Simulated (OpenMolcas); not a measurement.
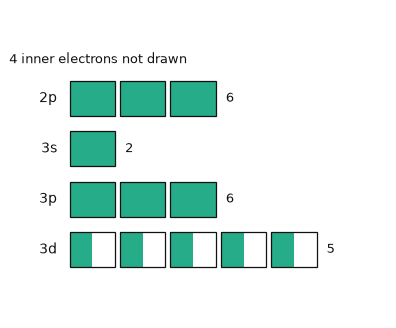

Figure 1. The outer shells of the leading configuration of the lowest level: a box for each of the 2l + 1 orbitals, shaded by the share of the shell that is filled, with the electron count at the right.

# Multiconfigurational calculation for Co⁴⁺ (part 1 of 2)

- system: Co⁴⁺, among 3 point charges of −3 e at 2.01 Å, trigonal planar (D3h), whose field is part of the energies.
- method: state-averaged CASSCF, active space 5 electrons in the shell 3d, basis ANO-RCC-VDZP, DKH2 scalar Hamiltonian, spin-orbit coupling by RASSI with atomic mean-field integrals (OpenMolcas)

### Input file
```
&GATEWAY
Coord
1

Co 0.0 0.0 0.0
Basis=ANO-RCC-VDZP
Group=NoSym
NoMove
AngMom=0.0 0.0 0.0
AMFI
XField
3 Angstrom 0
2.010000 0.000000 0.000000 -3.000000
-1.005000 1.740711 0.000000 -3.000000
-1.005000 -1.740711 0.000000 -3.000000
&SEWARD
&RASSCF
FileOrb=start.orb
Symmetry=1
Spin=6
nActEl=5 0 0
Inactive=9
Ras2=5
CIRoot=1 1 1
SDav=1
CIMx=300
Iter=120 100
PrWF=0.3
OrbListing=Nothing
MaxOrb=0
>>> COPY $Project.JobIph JOB001
&RASSCF
FileOrb=start.orb
Symmetry=1
Spin=4
nActEl=5 0 0
Inactive=9
Ras2=5
CIRoot=24 24 1
SDav=24
CIMx=300
Iter=120 100
PrWF=0.3
OrbListing=Nothing
MaxOrb=0
>>> COPY $Project.JobIph JOB002
&RASSCF
FileOrb=start.orb
Symmetry=1
Spin=2
nActEl=5 0 0
Inactive=9
Ras2=5
CIRoot=75 75 1
SDav=75
CIMx=300
Iter=120 100
PrWF=0.3
OrbListing=Nothing
MaxOrb=0
>>> COPY $Project.JobIph JOB003
&RASSI
NrOfJobIphs=3 1 24 75
1
1 2 3 4 5 6 7 8 9 10 11 12 13 14 15 16 17 18 19 20 21 22 23 24
1 2 3 4 5 6 7 8 9 10 11 12 13 14 15 16 17 18 19 20 21 22 23 24 25 26 27
28 29 30 31 32 33 34 35 36 37 38 39 40 41 42 43 44 45 46 47 48 49 50 51
52 53 54 55 56 57 58 59 60 61 62 63 64 65 66 67 68 69 70 71 72 73 74 75
IphNames
JOB001
JOB002
JOB003
EJob
SpinOrbit
DIPRint=1.0
SOCoupling=1000.0
Subsets=2
Property=9
'ANGMOM' 1 'ANGMOM' 2 'ANGMOM' 3 'MLTPL  1' 1 'MLTPL  1' 2 'MLTPL  1' 3
'AMFI' 1 'AMFI' 2 'AMFI' 3
SOProperty=3
'ANGMOM' 1 'ANGMOM' 2 'ANGMOM' 3
```

The file start.orb holds starting orbitals from an earlier step. A driver script formed the levels outside the program, from RASSI's spin-orbit matrix and the active-space energies, averaged over the components of each term or state.

Hardware: 1 CPU thread, shared host.

### The program's output (extracts)
```
--- SEWARD ---
Basis set label: CO.ANO-RCC...5S4P2D1F.

      Electronic valence basis set:
      ------------------
      Associated Effective Charge  27.000000 au
      Associated Actual Charge     27.000000 au
      Nuclear Model: Point charge

      Shell  nPrim  nBasis  Cartesian Spherical Contaminant
         s      21       5        X
         p      15       4        X
         d      10       2                 X
         f       6       1                 X
                  Relativistic Douglas-Kroll-Hess integrals:
                    - DKH order of Hamiltonian: 2
                    - DKH order of Properties : 0
                  Atomic mean-field integrals
--- RASSCF ---
Wave function specifications:
      -----------------------------

      Number of closed shell electrons          18
      Number of electrons in active shells       5
      Max number of holes in RAS1 space          0
      Max nr of electrons in RAS3 space          0
      Number of inactive orbitals                9
      Number of active orbitals                  5
      Number of secondary orbitals              20
      Spin quantum number                      2.5
      State symmetry                             1
Orbital specifications:
      -----------------------

      Symmetry species                           1
                                                 a
      Frozen orbitals                            0
      Inactive orbitals                          9
      Active orbitals                            5
      RAS1 orbitals                              0
      RAS2 orbitals                              5
      RAS3 orbitals                              0
      Secondary orbitals                        20
      Deleted orbitals                           0
      Number of basis functions                 34
      Number of CSFs                             1
      Number of root(s) required                 1
      Iter CI   SX   CI       RASSCF       Energy    max ROT     max BLB   max BLB  Level Ln srch  Step   QN
          iter iter root      energy       change     param      element    value   shift minimum  type update
 Nr of preliminary CI iterations:   1
      Total energies have been shifted. Add                -1000.00 au
        1   1    7    1  -396.74613945    0.00E+00  -2.27E-01*   8  21 1 -7.35E-01*  0.00   0.00    SX    NO
        2   1    8    1  -397.48790725   -7.42E-01* -3.16E-02    9  22 1  3.30E-01*  0.00   0.00    SX    NO
        3   1    7    1  -397.51320114   -2.53E-02* -2.67E-02    8  21 1 -5.84E-02*  0.00   0.00    SX    NO
        4   1    7    1  -397.51670248   -3.50E-03* -1.28E-02    9  22 1  4.24E-02*  0.00   0.00    SX    NO
        5   1    7    1  -397.51759364   -8.91E-04*  4.53E-03    8  21 1 -2.12E-02*  0.00   0.65    QN   YES
        6   1    5    1  -397.51796846   -3.75E-04* -1.62E-04    7  20 1 -4.05E-04*  0.00   1.03    QN   YES
        7   1    4    1  -397.51796879   -3.29E-07*  5.98E-05   12  16 1  4.59E-05   0.00   1.00    QN   YES
        8   1    4    1  -397.51796879   -2.45E-09   2.04E-05   12  16 1 -2.60E-05   0.00   0.72    QN   YES
      Convergence after  8 iterations
        9   1    4    1  -397.51796879   -7.66E-10   2.04E-05    8  10 1 -3.38E-06   0.00   0.72    QN   YES
      Natural orbitals and occupation numbers for root  1
      sym 1:   1.000000   1.000000   1.000000   1.000000   1.000000
::    RASSCF root number  1 Total energy:  -1397.51796879
--- RASSCF ---
Wave function specifications:
      -----------------------------

      Number of closed shell electrons          18
      Number of electrons in active shells       5
      Max number of holes in RAS1 space          0
      Max nr of electrons in RAS3 space          0
      Number of inactive orbitals                9
      Number of active orbitals                  5
      Number of secondary orbitals              20
      Spin quantum number                      1.5
      State symmetry                             1
Orbital specifications:
      -----------------------

      Symmetry species                           1
                                                 a
      Frozen orbitals                            0
      Inactive orbitals                          9
      Active orbitals                            5
      RAS1 orbitals                              0
      RAS2 orbitals                              5
      RAS3 orbitals                              0
      Secondary orbitals                        20
      Deleted orbitals                           0
      Number of basis functions                 34
      Number of CSFs                            24
      Number of root(s) required                24
      Iter CI   SX   CI       RASSCF       Energy    max ROT     max BLB   max BLB  Level Ln srch  Step   QN
          iter iter root      energy       change     param      element    value   shift minimum  type update
 Nr of preliminary CI iterations:   1
      Total energies have been shifted. Add                -1000.00 au
        1   1    7    0  -397.27312916    0.00E+00   1.44E-02   14  27 1 -2.54E-02*  0.00   0.00    SX    NO
        2   1    7    0  -397.27425651   -1.13E-03* -5.38E-03    9  21 1 -2.10E-02*  0.00   0.00    SX    NO
        3   1    6    0  -397.27443630   -1.80E-04* -3.14E-03    9  21 1  9.07E-03*  0.00   0.00    SX    NO
        4   1    6    0  -397.27448540   -4.91E-05* -1.66E-03    9  21 1 -5.08E-03*  0.00   0.00    SX    NO
        5   1    6    0  -397.27449956   -1.42E-05* -5.78E-04    9  21 1  2.70E-03*  0.00   0.65    QN   YES
        6   1    3    0  -397.27450523   -5.67E-06*  8.37E-06   12  16 1  6.26E-06   0.00   1.00    QN   YES
        7   1    3    0  -397.27450523   -5.12E-11   2.89E-06   12  16 1 -3.24E-06   0.00   0.73    QN   YES
      Convergence after  7 iterations
        8   1    3    0  -397.27450523   -1.02E-11   2.89E-06    7  22 1 -1.51E-07   0.00   0.73    QN   YES
      Natural orbitals and occupation numbers for root  1
      sym 1:   0.760574   1.239426   1.000000   1.239426   0.760574
      Natural orbitals and occupation numbers for root  2
      sym 1:   0.760532   1.239468   1.000000   1.239468   0.760532
      Natural orbitals and occupation numbers for root  3
      sym 1:   0.643395   1.000000   1.356605   1.000000   1.000000
::    RASSCF root number  1 Total energy:  -1397.33416349
::    RASSCF root number  2 Total energy:  -1397.33414421
::    RASSCF root number  3 Total energy:  -1397.33348977
::    RASSCF root number  4 Total energy:  -1397.33348977
::    RASSCF root number  5 Total energy:  -1397.32960090
::    RASSCF root number  6 Total energy:  -1397.32960090
::    RASSCF root number  7 Total energy:  -1397.32725885
::    RASSCF root number  8 Total energy:  -1397.32361842
::    RASSCF root number  9 Total energy:  -1397.32361842
::    RASSCF root number 10 Total energy:  -1397.31278519
::    RASSCF root number 11 Total energy:  -1397.31278519
::    RASSCF root number 12 Total energy:  -1397.29408548
::    RASSCF root number 13 Total energy:  -1397.29103396
::    RASSCF root number 14 Total energy:  -1397.29103396
::    RASSCF root number 15 Total energy:  -1397.27663466
::    RASSCF root number 16 Total energy:  -1397.26763844
::    RASSCF root number 17 Total energy:  -1397.26763844
::    RASSCF root number 18 Total energy:  -1397.19699995
::    RASSCF root number 19 Total energy:  -1397.18839106
::    RASSCF root number 20 Total energy:  -1397.18839106
::    RASSCF root number 21 Total energy:  -1397.18615887
::    RASSCF root number 22 Total energy:  -1397.18615219
::    RASSCF root number 23 Total energy:  -1397.17970612
::    RASSCF root number 24 Total energy:  -1397.17970612
--- RASSCF ---
Wave function specifications:
      -----------------------------

      Number of closed shell electrons          18
      Number of electrons in active shells       5
      Max number of holes in RAS1 space          0
      Max nr of electrons in RAS3 space          0
      Number of inactive orbitals                9
      Number of active orbitals                  5
      Number of secondary orbitals              20
      Spin quantum number                      0.5
      State symmetry                             1
Orbital specifications:
      -----------------------

      Symmetry species                           1
                                                 a
      Frozen orbitals                            0
      Inactive orbitals                          9
      Active orbitals                            5
      RAS1 orbitals                              0
      RAS2 orbitals                              5
      RAS3 orbitals                              0
      Secondary orbitals                        20
      Deleted orbitals                           0
      Number of basis functions                 34
      Number of CSFs                            75
      Number of root(s) required                75
      Iter CI   SX   CI       RASSCF       Energy    max ROT     max BLB   max BLB  Level Ln srch  Step   QN
          iter iter root      energy       change     param      element    value   shift minimum  type update
 Nr of preliminary CI iterations:   1
      Total energies have been shifted. Add                -1000.00 au
        1   1    7    0  -397.12925922    0.00E+00  -8.67E-03   14  27 1 -1.54E-02*  0.00   0.00    SX    NO
        2   1    6    0  -397.12967439   -4.15E-04* -3.25E-03    8  20 1 -1.28E-02*  0.00   0.00    SX    NO
        3   1    6    0  -397.12973952   -6.51E-05* -1.89E-03    8  20 1  5.46E-03*  0.00   0.00    SX    NO
        4   1    6    0  -397.12975729   -1.78E-05* -9.95E-04    9  21 1 -3.07E-03*  0.00   0.00    SX    NO
        5   1    6    0  -397.12976237   -5.08E-06* -3.47E-04    9  21 1  1.62E-03*  0.00   0.65    QN   YES
        6   1    3    0  -397.12976439   -2.02E-06*  2.34E-06   12  16 1  1.77E-06   0.00   1.00    QN   YES
        7   1    2    0  -397.12976439   -4.09E-12  -7.48E-07   12  16 1 -7.85E-07   0.00   0.69    QN   YES
      Convergence after  7 iterations
        8   1    2    0  -397.12976439   -1.14E-12  -7.48E-07    7  22 1 -5.38E-08   0.00   0.69    QN   YES
      Natural orbitals and occupation numbers for root  1
      sym 1:   0.855201   1.099888   1.089821   1.099888   0.855201
      Natural orbitals and occupation numbers for root  2
      sym 1:   0.853525   1.153816   1.045886   1.115058   0.831714
      Natural orbitals and occupation numbers for root  3
      sym 1:   0.853568   1.153816   1.045882   1.115058   0.831676
::    RASSCF root number  1 Total energy:  -1397.24961879
::    RASSCF root number  2 Total energy:  -1397.24955598
::    RASSCF root number  3 Total energy:  -1397.24955598
::    RASSCF root number  4 Total energy:  -1397.24948799
::    RASSCF root number  5 Total energy:  -1397.24948799
::    RASSCF root number  6 Total energy:  -1397.24916730
::    RASSCF root number  7 Total energy:  -1397.24915237
::    RASSCF root number  8 Total energy:  -1397.24783562
::    RASSCF root number  9 Total energy:  -1397.24783562
::    RASSCF root number 10 Total energy:  -1397.24509414
::    RASSCF root number 11 Total energy:  -1397.24509414
::    RASSCF root number 12 Total energy:  -1397.24371934
::    RASSCF root number 13 Total energy:  -1397.24371934
::    RASSCF root number 14 Total energy:  -1397.21815217
::    RASSCF root number 15 Total energy:  -1397.21815217
::    RASSCF root number 16 Total energy:  -1397.21302722
::    RASSCF root number 17 Total energy:  -1397.21302722
::    RASSCF root number 18 Total energy:  -1397.21270786
::    RASSCF root number 19 Total energy:  -1397.21266717
::    RASSCF root number 20 Total energy:  -1397.21122293
::    RASSCF root number 21 Total energy:  -1397.21067604
::    RASSCF root number 22 Total energy:  -1397.20727387
::    RASSCF root number 23 Total energy:  -1397.20727387
::    RASSCF root number 24 Total energy:  -1397.20352036
::    RASSCF root number 25 Total energy:  -1397.20352036
::    RASSCF root number 26 Total energy:  -1397.20286428
::    RASSCF root number 27 Total energy:  -1397.20286428
::    RASSCF root number 28 Total energy:  -1397.20024963
::    RASSCF root number 29 Total energy:  -1397.20023535
::    RASSCF root number 30 Total energy:  -1397.19404245
```

(Continued in part 2.) Outcome of the run: converged.

Cost: the OpenMolcas run behind this took 21 s on one thread (processor not recorded).
